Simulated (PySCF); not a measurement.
**Polarizability calculation, with input and output: CH6ClNSi**

The run: polarizability calculation of CH6ClNSi, SMILES C[SiH](N)Cl. Method and program: PBE0/cc-pVDZ, RKS (PySCF 2.14.0).

The geometry comes from this level: PBE0-D4/def2-TZVP.

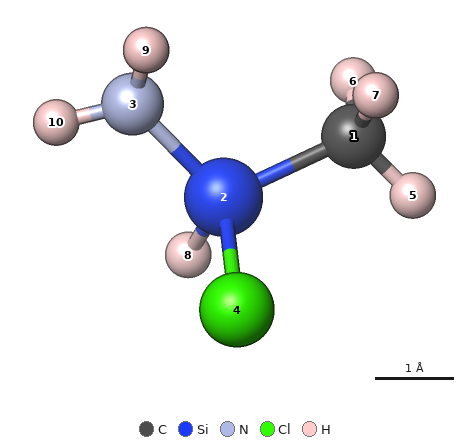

The input geometry (ball-and-stick view, seen at a tilt; atoms are numbered from 1 in the order of the input).

**Input (run.py)**
```python
import numpy
from pyscf import gto, dft
from pyscf.prop.polarizability import rks

system = gto.M(
    atom='start.xyz',
    basis='cc-pvdz',
    max_memory=1860,
    verbose=4,
    charge=0,
)

myscf = dft.RKS(system, xc='pbe0')
myscf.conv_tol = 1e-10
myscf.grids.level = 4
myscf.kernel()
if not myscf.converged:
    myscf = myscf.newton().run(myscf.mo_coeff, myscf.mo_occ)

e_tot = myscf.e_tot
print('E = %.10f Eh' % e_tot)
pol = rks.Polarizability(myscf)
alpha = pol.polarizability()
print('isotropic polarizability %.4f bohr^3' % (numpy.trace(alpha) / 3))
alpha_w = pol.polarizability_with_freq(freq=0.0774)
```

**File start.xyz**
```
10
CH6ClNSi
C     -0.924300     0.960300    -0.429600
Si    -0.055600    -0.637600    -0.073400
N      1.200800    -0.379200     1.050800
Cl     0.594900    -1.392500    -1.900800
H     -1.720000     0.809500    -1.161600
H     -1.359500     1.369700     0.485000
H     -0.226900     1.694300    -0.841400
H     -0.936500    -1.689500     0.482600
H      1.847500     0.382600     0.917600
H      1.662700    -1.168700     1.473800
```

Hardware: 1 thread of Arm Neoverse V1, 24 GiB of memory available, shared host.

Run as:
```bash
OMP_NUM_THREADS=1 python run.py
```

**Output**
```
PySCF version 2.14.0

[INPUT] num. atoms = 10
[INPUT] num. electrons = 50
[INPUT] charge = 0
[INPUT] spin (= nelec alpha-beta = 2S) = 0
[INPUT] symmetry False subgroup None
[INPUT] Mole.unit = angstrom
[INPUT] Symbol           X                Y                Z      unit          X                Y                Z       unit  Magmom
[INPUT]  1 C     -0.924300000000   0.960300000000  -0.429600000000 AA   -1.746673856935   1.814703997420  -0.811826343113 Bohr   0.0
[INPUT]  2 Si    -0.055600000000  -0.637600000000  -0.073400000000 AA   -0.105068772526  -1.204889377023  -0.138705897543 Bohr   0.0
[INPUT]  3 N      1.200800000000  -0.379200000000   1.050800000000 AA    2.269183130378  -0.716584146435   1.985724211693 Bohr   0.0
[INPUT]  4 Cl     0.594900000000  -1.392500000000  -1.900800000000 AA    1.124198071504  -2.631443628457  -3.591991417573 Bohr   0.0
[INPUT]  5 H     -1.720000000000   0.809500000000  -1.161600000000 AA   -3.250328934252   1.529733297835  -2.195105866295 Bohr   0.0
[INPUT]  6 H     -1.359500000000   1.369700000000   0.485000000000 AA   -2.569082666346   2.588357872817   0.916517170414 Bohr   0.0
[INPUT]  7 H     -0.226900000000   1.694300000000  -0.841400000000 AA   -0.428778857664   3.201762972851  -1.590015561209 Bohr   0.0
[INPUT]  8 H     -0.936500000000  -1.689500000000   0.482600000000 AA   -1.769728515655  -3.192692287453   0.911981827715 Bohr   0.0
[INPUT]  9 H      1.847500000000   0.382600000000   0.917600000000 AA    3.491269015134   0.723009215259   1.734012691901 Bohr   0.0
[INPUT] 10 H      1.662700000000  -1.168700000000   1.473800000000 AA    3.142047627314  -2.208522921779   2.785078362384 Bohr   0.0

nuclear repulsion = 222.145996827606
number of shells = 38
number of NR pGTOs = 176
number of NR cGTOs = 94
basis = cc-pvdz
ecp = {}

******** <class 'pyscf.dft.rks.RKS'> ********
method = RKS
initial guess = minao
damping factor = 0
level_shift factor = 0
DIIS = <class 'pyscf.scf.diis.CDIIS'>
diis_start_cycle = 1
diis_space = 8
diis_damp = 0
SCF conv_tol = 1e-10
SCF conv_tol_grad = None
SCF max_cycles = 50
direct_scf = True
direct_scf_tol = 1e-13
XC library pyscf.dft.libxc version 7.0.0
    S. Lehtola, C. Steigemann, M. J.T. Oliveira, and M. A.L. Marques.,  SoftwareX 7, 1–5 (2018)
XC functionals = pbe0
radial grids:
    Treutler-Ahlrichs [JCP 102, 346 (1995); DOI:10.1063/1.469408] (M4) radial grids

becke partition: Becke, JCP 88, 2547 (1988); DOI:10.1063/1.454033
pruning grids: <function nwchem_prune>
grids dens level: 4
symmetrized grids: False
atomic radii adjust function: <function treutler_atomic_radii_adjust>
small_rho_cutoff = 0
Set gradient conv threshold to 1e-05
Initial guess from minao.
tot grids = 208344
init E= -846.051733017502
  HOMO = -0.328052047359416  LUMO = 0.00399934582871664  gap/eV = 9.03558
cycle= 1 E= -845.809928250101  delta_E= 0.242  |g|= 0.488  |ddm|= 2.57
  HOMO = -0.209244901326187  LUMO = 0.0692261014629656  gap/eV = 7.57758
cycle= 2 E= -845.794320251162  delta_E= 0.0156  |g|= 0.556  |ddm|= 0.838
  HOMO = -0.285636295253024  LUMO = 0.0496143139304794  gap/eV = 9.12263
cycle= 3 E= -845.866375687721  delta_E= -0.0721  |g|= 0.062  |ddm|= 0.462
  HOMO = -0.278463908604186  LUMO = 0.0536910237342423  gap/eV = 9.03840
cycle= 4 E= -845.867305915718  delta_E= -0.00093  |g|= 0.0154  |ddm|= 0.0672
  HOMO = -0.279632996333277  LUMO = 0.0536696063458879  gap/eV = 9.06963
cycle= 5 E= -845.867363160468  delta_E= -5.72e-05  |g|= 0.00389  |ddm|= 0.0158
  HOMO = -0.279262006877494  LUMO = 0.0537874673434451  gap/eV = 9.06274
cycle= 6 E= -845.867367263079  delta_E= -4.1e-06  |g|= 0.000788  |ddm|= 0.00416
  HOMO = -0.279384815136676  LUMO = 0.0537334338909052  gap/eV = 9.06461
cycle= 7 E= -845.867367422943  delta_E= -1.6e-07  |g|= 0.000211  |ddm|= 0.000962
  HOMO = -0.279397323042577  LUMO = 0.0537214254180762  gap/eV = 9.06462
cycle= 8 E= -845.867367435395  delta_E= -1.25e-08  |g|= 5.36e-05  |ddm|= 0.000254
  HOMO = -0.279393175960371  LUMO = 0.0537255160806054  gap/eV = 9.06462
cycle= 9 E= -845.867367436266  delta_E= -8.71e-10  |g|= 9.11e-06  |ddm|= 6.04e-05
  HOMO = -0.279393130710706  LUMO = 0.053725289783888  gap/eV = 9.06461
cycle= 10 E= -845.867367436287  delta_E= -2.14e-11  |g|= 2.06e-06  |ddm|= 9.22e-06
  HOMO = -0.279392686836237  LUMO = 0.0537255624881161  gap/eV = 9.06461
```

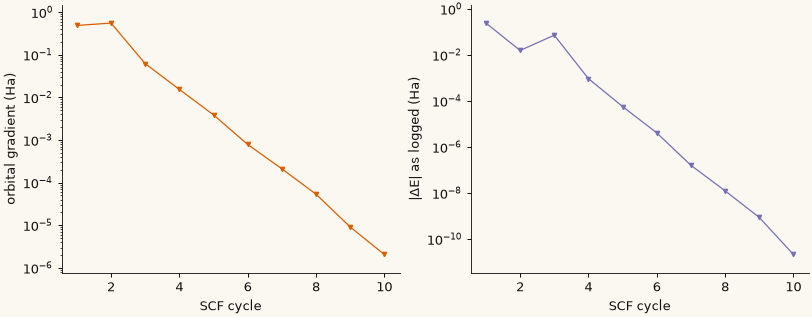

Convergence of the self-consistent field: orbital gradient and size of the energy change against the SCF cycle. The residual falls almost steadily, with no more than small rises.

```
Extra cycle  E= -845.867367436285  delta_E= 2.27e-12  |g|= 1.86e-06  |ddm|= 3.5e-06
converged SCF energy = -845.867367436285
E = -845.8673674363 Eh
Isotropic polarizability 48.5529084615
Polarizability anisotropy 5.90353570503
isotropic polarizability 48.5529 bohr^3
```

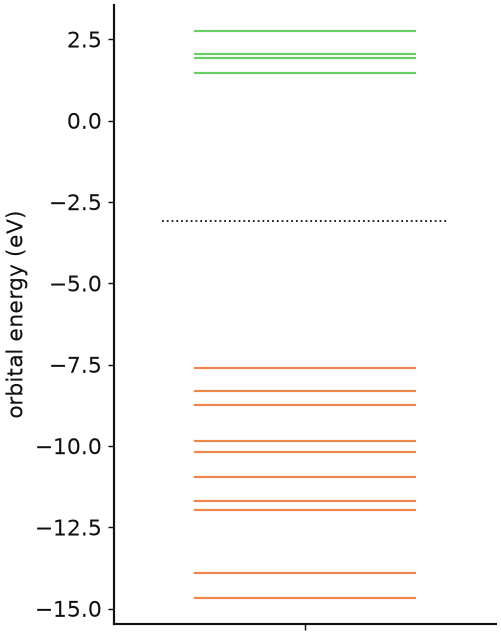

Orbital energies near the frontier; the dotted line parts filled from empty levels, and levels within 0.02 eV of each other stand side by side. Highest filled −7.60 eV, lowest empty 1.46 eV, 9.06 eV apart.

**Results in brief**

| quantity | value |
| --- | --- |
| outcome | converged |
| total energy | −845.867367 hartree |
| basis functions | 94 |
| HOMO | −7.60 eV |
| LUMO | 1.46 eV |
| dipole moment | 2.25 D |
| wall time | 12 min |
| peak memory | 0.55 GiB |
